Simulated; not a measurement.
# Debugging a many-body input for InSe (P-6m2)

A first try at the G0W0 gap of InSe (P-6m2), what the program said, and an input that works.

Main program and level: unnamed code; G0W0 on LDA, plane waves, PAW.

### 1. The structure

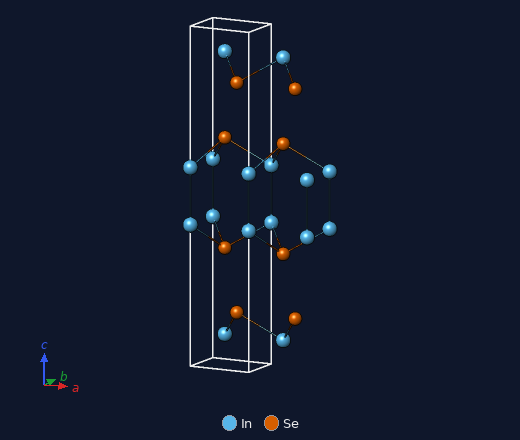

The cell as given, slightly off an axis (indium blue, selenium orange). 2×1×1 cells are drawn. Some periodic images of atoms are drawn too.

The structure was relaxed with LDA. The runs that relaxed it are not among those shown. The default PAW set here is soft_2. Its files were made with PBE.

### 2. First try

input.yaml

```yaml
crystal:
  lattice:
    - [3.9748709455, 0.0, 0.0]
    - [-1.9874354728, 3.4423392156, 0.0]
    - [0.0, 0.0, 16.2636494814]
  atoms:
    - { symbol: In, position: [0.0, 0.0, 0.5842950809] }
    - { symbol: In, position: [0.0, 0.0, 0.4157049191] }
    - { symbol: In, position: [0.3333333333, 0.6666666667, 0.9156997426] }
    - { symbol: In, position: [0.3333333333, 0.6666666667, 0.0843002574] }
    - { symbol: Se, position: [0.6666666667, 0.3333333333, 0.8378264049] }
    - { symbol: Se, position: [0.6666666667, 0.3333333333, 0.1621735951] }
    - { symbol: Se, position: [0.3333333333, 0.6666666667, 0.6621026916] }
    - { symbol: Se, position: [0.3333333333, 0.6666666667, 0.3378973084] }
kpoints:
  mp_grid: { grid: [6, 6, 2] }
hamiltonian:
  xc: lda
scf:
  occupations: { method: fixed }
gw:
  n_empty_bands: 361
  ecut_chi: 10
  qp_bands: [v2, c2]
  qp_kpoints: band_edges
  screening: { model: contour_deformation }
```

The run is started by

```sh
$ dft run input.yaml --threads 3 --pin off --max-ram 92160MiB --backend cuda --events-out ev --progress --plain --runs-dir out --devices 1 --max-vram 13GiB
```

Numbers of over 12 decimals in the logs are rounded to 6 here.

Output:

```text
GPUs: using 1 of 1 available (devices: 1).
Engine: dft, x86_64-unknown-linux-gnu
Pseudopotentials: kind: paw
Pseudopotential: In, paw, valence charge 13, recommended cutoff 420 eV (normal), In.paw
Pseudopotential: Se, paw, valence charge 16, recommended cutoff 420 eV (normal), Se.paw
Functional definition: SPW92
  exchange = slater_x
  correlation = pw_c
device memory: the entry about to start is reckoned to put 4.3 GiB on a device that reports 27.6 GiB free (of which the cap on the GPU budget leaves the run 13.0 GiB)
GPU FFT provider: cuFFT
GPU libraries: cuBLAS 13.8.2, cuFFT 12.4.0, cuSOLVER 12.3.4
Crystal: 8 atoms, lattice volume = 222.533 Å³
Basis set: ecut = 420 eV, 4387 PW (Γ)
Bands: 70, of which v1, the nominal top of the filled ones, is band 58 counted from 1 (57 counted from 0)
Symmetry: 12 space group operations
Space group: P-6m2 (ITA 187), of the structure as read, at distance tolerance 6.1e-5 Å
k-points: 14 of 72 (time reversal used)
Non-local potential: In, projectors of the file, l = 0: 2, l = 1: 2, l = 2: 2, l = 3: 2
Non-local potential: Se, projectors of the file, l = 0: 2, l = 1: 2, l = 2: 3, l = 3: 1
PAW form: soft (Blöchl's): semilocal exchange-correlation on the pseudo side does not see the compensation charge
PAW frozen core: In, regenerated for the run's functional, and the local potential with it (the file was generated under x = pbe(κ = 0.804, μ = 0.219515), c = pbe(β = 0.066725))
PAW frozen core: Se, regenerated for the run's functional, and the local potential with it (the file was generated under x = pbe(κ = 0.804, μ = 0.219515), c = pbe(β = 0.066725))
PAW one-centre angular grid: In, 590 points (default); XC on 64 Gauss nodes
PAW one-centre angular grid: Se, 590 points (default); XC on 64 Gauss nodes
Initial density: superposition of atomic densities (neutral atoms: chi_scale 0, normalization atom), corrected by the library's trained network
Initial wavefunctions: pseudopotential atomic-orbital guess
GPU buffer pool allocated for 87480 grid points (all kernels)
GPU transforms: local potential and band sums: pruned to the plane-wave sphere, on 25×27×120
Functional: x = slater, c = lda
SCF iter   1: F=—  HF=-43365.519850 eV  |F-HF|=—  |Δ(HF+E_count)|=         —  Δρ=6.88e-3  dr2=1.11e-1  ethr=1.77e-3  ⟨swp⟩=5.0  Hψ=3313  notcnv=0  defer=135
preconditioner: auto → Resta (q_TF=auto, 2.448 Å⁻¹)  ε∞=3.4  [insulator: Δε(μ)=0.149 eV  Ē_g=13.932 eV  n_scr=66 (ndim 8)  ℏωp=21.7 eV  f_vac=0.064  ε∞_Penn≈3.4]
SCF iter   2: F=—  HF=-43365.491623 eV  |F-HF|=—  |Δ(HF+E_count)|=   2.82e-2  Δρ=2.86e-3  dr2=1.00e-2  ethr=9.59e-5  ⟨swp⟩=3.1  Hψ=1698  notcnv=0  defer=139
SCF iter   3: F=—  HF=-43365.489426 eV  |F-HF|=—  |Δ(HF+E_count)|=   2.20e-3  Δρ=9.15e-4  dr2=1.41e-3  ethr=8.63e-6  ⟨swp⟩=2.0  Hψ=1436  notcnv=0  defer=140
SCF iter   4: F=—  HF=-43365.489245 eV  |F-HF|=—  |Δ(HF+E_count)|=   1.81e-4  Δρ=2.35e-4  dr2=1.17e-4  ethr=1.22e-6  ⟨swp⟩=2.0  Hψ=1077  notcnv=0  defer=139
SCF iter   5: F=—  HF=-43365.489243 eV  |F-HF|=—  |Δ(HF+E_count)|=   1.21e-6  Δρ=4.58e-5  dr2=4.99e-6  ethr=1.01e-7  ⟨swp⟩=2.9  Hψ=1622  notcnv=0  defer=104
SCF iter   6: F=—  HF=-43365.489245 eV  |F-HF|=—  |Δ(HF+E_count)|=   1.60e-6  Δρ=1.22e-5  dr2=9.49e-7  ethr=4.31e-9  ⟨swp⟩=2.0  Hψ=1632  notcnv=0  defer=104
SCF iter   7: F=—  HF=-43365.489245 eV  |F-HF|=—  |Δ(HF+E_count)|=   1.60e-7  Δρ=4.64e-6  dr2=1.13e-7  ethr=8.18e-10  ⟨swp⟩=2.0  Hψ=1632  notcnv=0  defer=104
SCF iter   8: F=-43365.489245 eV  HF=-43365.489245 eV  |F-HF|=6.02e-9  |Δ(HF+E_count)|=   1.31e-8  Δρ=1.71e-6  dr2=1.20e-8  ethr=8.62e-11  ⟨swp⟩=10.2  Hψ=3691  notcnv=0
SCF 1 converged in 8 iterations: F = -43365.489245 eV  dr2 = 1.20e-8
[...]
bands read: the sum over 419 bands ends inside a degenerate multiplet in 2 slots, whose members it reads at an even weight; the widest, k=0: bands 419 to 420 (counted from 1) at 1/2 each
  gw.qp_kpoints: band_edges: 12 of 14 stored k-points solved, in 2 passes; an edge of the gap read off the rows below is read off those points alone
    valence top: of the k-points left out ik 9 came nearest to being solved in a further pass, in band 57 (counted from 1, as in the quasiparticle table): it holds the edge there only if its correction is more favourable than any solved in that band by at least 0.870 eV; those differ by 0.219 eV
    conduction bottom: of the k-points left out ik 10 came nearest to being solved in a further pass, in band 59 (counted from 1, as in the quasiparticle table): it holds the edge there only if its correction is more favourable than any solved in that band by at least 0.838 eV; those differ by 0.827 eV
  `?` marks the rows in doubt; gw_qp.tsv's column doubts and the gw_qp event give each row's grounds
    ik  band        ε_KS         Σx   Σc(E_QP)       V_xc       Z   E_QP_lin       E_QP  E_QP is
     0    57      6.5011   -18.2137     2.2624   -16.2685  0.6710     6.7885     6.8184  root
     0    58      7.7156   -16.3679     1.5615   -15.2520  0.6792     8.1142     8.1612  root
     0    59      7.8869   -10.6780    -2.4724   -14.5339  0.6855     8.9902     9.2704  root ?
     0    60      9.4134   -10.9689    -2.8413   -15.1684  0.6733    10.5033    10.7715  root ?
     1    57      6.6103   -15.3292     1.4034   -14.4418  0.6687     7.0685     7.1263  root
     1    58      6.6580   -15.3560     1.4088   -14.4518  0.6697     7.1070     7.1627  root
     1    59      8.8028   -11.3698    -2.2681   -14.8958  0.6791     9.7961    10.0606  root ?
     1    60      8.9060   -11.4833    -2.2755   -15.0113  0.6777     9.8940    10.1585  root ?
     2    57      6.4411   -15.7173     2.0117   -14.0142  0.6670     6.7208     6.7498  root
     2    58      7.4406   -16.5910     1.7407   -15.2784  0.6769     7.8241     7.8689  root
     2    59      9.2184   -11.1696    -2.7214   -15.2994  0.6790    10.3595    10.6268  root ?
     2    60      9.7717   -11.2683    -2.9653   -15.7021  0.6720    10.9613    11.2402  root ?
     3    57      7.0470   -16.4567     1.8506   -14.9956  0.6736     7.3970     7.4365  root
     3    58      7.0623   -16.4822     1.8428   -15.0348  0.6739     7.4174     7.4577  root
     3    59      9.4480   -10.9821    -2.8026   -15.1903  0.6772    10.5818    10.8537  root ?
     3    60      9.4572   -10.9173    -2.8113   -15.1339  0.6771    10.5911    10.8626  root ?
     4    57      6.2264   -15.6514     2.0444   -13.9373  0.6663     6.5251     6.5568  root
     4    58      6.5886   -15.7594     1.8937   -14.2486  0.6726     6.9329     6.9715  root
     4    59      8.9545    -7.3296    -3.0829   -11.2944  0.6823     9.6581     9.8363  root ?
     4    60      9.1523   -10.1924    -2.9173   -14.5067  0.6798    10.2803    10.5494  root ?
     5    57      6.3924   -15.7677     1.9821   -14.1417  0.6692     6.7135     6.7485  root
     5    58      6.4812   -15.8156     1.9586   -14.2171  0.6704     6.8058     6.8413  root
     5    59      9.0711    -8.4042    -3.0282   -12.5176  0.6812     9.9341    10.1563  root ?
     5    60      9.2147    -8.4570    -3.0426   -12.5749  0.6798    10.0704    10.2900  root ?
     6    57      5.6633   -15.0042     2.0723   -13.2287  0.6629     5.9328     5.9601  root
     6    58      5.9734   -15.0676     1.9565   -13.4394  0.6682     6.2704     6.3017  root
     6    59      8.8169    -8.0819    -2.9553   -11.8507  0.6810     9.4757     9.6303  root ?
     6    60      8.8490    -9.6855    -2.8992   -13.9194  0.6818     9.9169    10.1836  root ?
[...]
11    58      6.1234   -15.8647     2.1027   -14.0979  0.6679     6.4270     6.4594  root
[...]
11    60      9.5267    -8.2317    -3.1017   -12.1170  0.6771    10.1692    10.3103  root ?
    12    57      5.6278   -14.9844     2.0692   -13.2822  0.6670     5.9583     5.9949  root
    12    58      5.8650   -15.4470     2.0692   -13.7423  0.6682     6.1933     6.2296  root
    12    59      9.2730    -7.2341    -3.0987   -10.9953  0.6789     9.7961     9.9355  root ?
    12    60      9.2938    -7.2271    -3.1186   -11.0225  0.6801     9.8404     9.9706  root ?
    13    57      5.6484   -15.0796     2.0831   -13.3649  0.6673     5.9801     6.0168  root
    13    58      6.0677   -16.1555     2.1737   -14.3325  0.6687     6.3841     6.4185  root
    13    59      9.0641    -7.3957    -3.0826   -11.2195  0.6811     9.6753     9.8053  root ?
    13    60      9.4091    -7.5732    -3.1035   -11.3546  0.6786     9.9583    10.0870  root ?
[key lines of the parts left out:]
SCF converged after 8 iterations
Free energy (F): -43365.489245 eV
Fermi energy:    7.715558 eV
```

Wall time 60 s (1 × NVIDIA H100 80GB HBM3 (shared by 6 runs) with 3 threads of AMD EPYC 7R13 (Zen 3), shared host); peak memory 1.8 GiB.

Q: What is the fault?

The run ended normally, though the input holds a fault or crude settings.

The fault: screening cutoff of 10 eV. Nearly all local fields and short-range correlation are left out.

It printed a gap of 1.11 eV, which is an artefact of the settings.

### 3. A better input

G0W0 replaces the xc potential by the self-energy, built once from these orbitals. Only a window of levels is corrected, while the sums run over the empty bands that the input names.

input.yaml, as its differences from that of step 2:

```diff
@@ -21,4 +21,4 @@
 gw:
-  n_empty_bands: 361
-  ecut_chi: 10
+  n_empty_bands: 389
+  ecut_chi: 84
   qp_bands: [v2, c2]
```

Output:

```text
GPUs: using 1 of 1 available (devices: 1).
[...]
GPU FFT provider: cuFFT
GPU libraries: cuBLAS 13.8.2, cuFFT 12.4.0, cuSOLVER 12.3.4
Crystal: 8 atoms, lattice volume = 222.533 Å³
Basis set: ecut = 420 eV, 4387 PW (Γ)
Bands: 70, of which v1, the nominal top of the filled ones, is band 58 counted from 1 (57 counted from 0)
Symmetry: 12 space group operations
[...]
k-points: 14 of 72 (time reversal used)
[...]
GPU buffer pool allocated for 87480 grid points (all kernels)
[...]
SCF iter   1: F=—  HF=-43365.519850 eV  |F-HF|=—  |Δ(HF+E_count)|=         —  Δρ=6.88e-3  dr2=1.11e-1  ethr=1.77e-3  ⟨swp⟩=5.0  Hψ=3313  notcnv=0  defer=135
[...]
SCF iter   8: F=-43365.489245 eV  HF=-43365.489245 eV  |F-HF|=6.02e-9  |Δ(HF+E_count)|=   1.31e-8  Δρ=1.71e-6  dr2=1.20e-8  ethr=8.62e-11  ⟨swp⟩=10.2  Hψ=3691  notcnv=0
SCF 1 converged in 8 iterations: F = -43365.489245 eV  dr2 = 1.20e-8
[...]
3    59      9.4480   -10.9821    -3.5226   -15.1903  0.6409     9.9747    10.1337  root ?
[...]
8    58      6.8272   -16.3336     1.4535   -14.7642  0.6296     6.7010     6.7114  root
     8    59      9.7523   -10.9357    -3.7958   -15.4393  0.6377    10.3196    10.4601  root ?
     8    60     10.0345    -7.8506    -3.5966   -12.0685  0.6443    10.3827    10.6557  root ?
    12    57      5.6278   -14.9844     1.5113   -13.2822  0.6298     5.4400     5.4368  root
    12    58      5.8650   -15.4470     1.5587   -13.7423  0.6295     5.6901     5.7190  root ?
    12    59      9.2730    -7.2341    -3.5277   -10.9953  0.6477     9.4984     9.5064  root
    12    60      9.2938    -7.2271    -3.5475   -11.0225  0.6491     9.5325     9.5418  root
    13    57      5.6484   -15.0796     1.5230   -13.3649  0.6299     5.4601     5.4566  root
    13    58      6.0677   -16.1555     1.6802   -14.3325  0.6277     5.8993     5.9249  root
    13    59      9.0641    -7.3957    -3.5447   -11.2195  0.6505     9.3303     9.3432  root ?
    13    60      9.4091    -7.5732    -3.5323   -11.3546  0.6466     9.6488     9.6581  root
[key lines of the parts left out:]
SCF converged after 8 iterations
Free energy (F): -43365.489245 eV
Fermi energy:    7.715558 eV
```

The job ended after 67 s (1 × NVIDIA H100 80GB HBM3 (shared by 6 runs) with 3 threads; peak memory 2.2 GiB; 1.8 min of CPU time).

This step gave:

```
bands summed                                 : 447
RPA ε∞ on this mesh (eigenvalues)            : 9.283, 9.283, 304.9
plane waves in the screening matrix          : 355
q-points in the mesh                         : 72
G0W0 gap on the mesh                         : 0.9327 eV
k of the valence top                         : 0, 0, 0
k of the conduction bottom                   : 0, 0, 0
starting gap on the mesh                     : 0.1714 eV
Z at the valence top                         : 0.6357
Z at the conduction bottom                   : 0.6520
least direct G0W0 gap on the computed points : 0.9327 eV
```

The gap on the mesh goes from 0.17 eV to 0.93 eV, a correction of +0.76 eV. The program marks an edge row as in doubt. Between the two edge states, bare exchange in place of the xc potential would open the gap by 4.97 eV, and correlation takes back 4.21 eV.

### 4. Summary of results

- first try: converged after 60 s
- better run: G0W0 gap on the mesh 0.93 eV (6×6×2 mesh, 389 empty bands, screening to 84 eV)

In words: The second run differs in: empty bands and screening cutoff (eV). Bands and cutoff are finite, so the gap is not at the basis limit. The miss can reach some tenths of an eV and take either sign; the mesh is an error of its own. The 6×6×2 mesh is coarse for this cell (its supercell is 24 Å along the shortest edge). The RPA ε∞ on it, from the LDA start, is 9.28 and 304.94; such meshes misread the long-range screening, most where the gap is narrow. On this mesh the RPA ε∞ passes 90, more than nearly any semiconductor shows; a coarse mesh does this where one point with a narrow direct gap carries much weight. The screening is then too strong, and the G0W0 gap should not be taken as the material's. The many-body steps are scalar-relativistic: spin-orbit coupling is not in them. The program marks a band-edge row as in doubt, so the gap is less sure than its digits.

[Paths, hosts, dates, memory and timing lines, banners, echoed tables and standing remarks are left out of the program output.]

[Logs are printed without paths, hosts, clocks, repeated set-up lines and the standing remarks that a program may print on its own settings, such as how far it seeks lower states.]

[Runs of the session that timed out or met a known fault of the program may be left out.]

[Cells called generated may have been cut or substituted from an entry of the Crystallography Open Database or the Materials Project.]

[Hosts, paths, dates, database ids (printed as entryN), source tags and the programs' standing remarks are cut or masked in the printed files.]
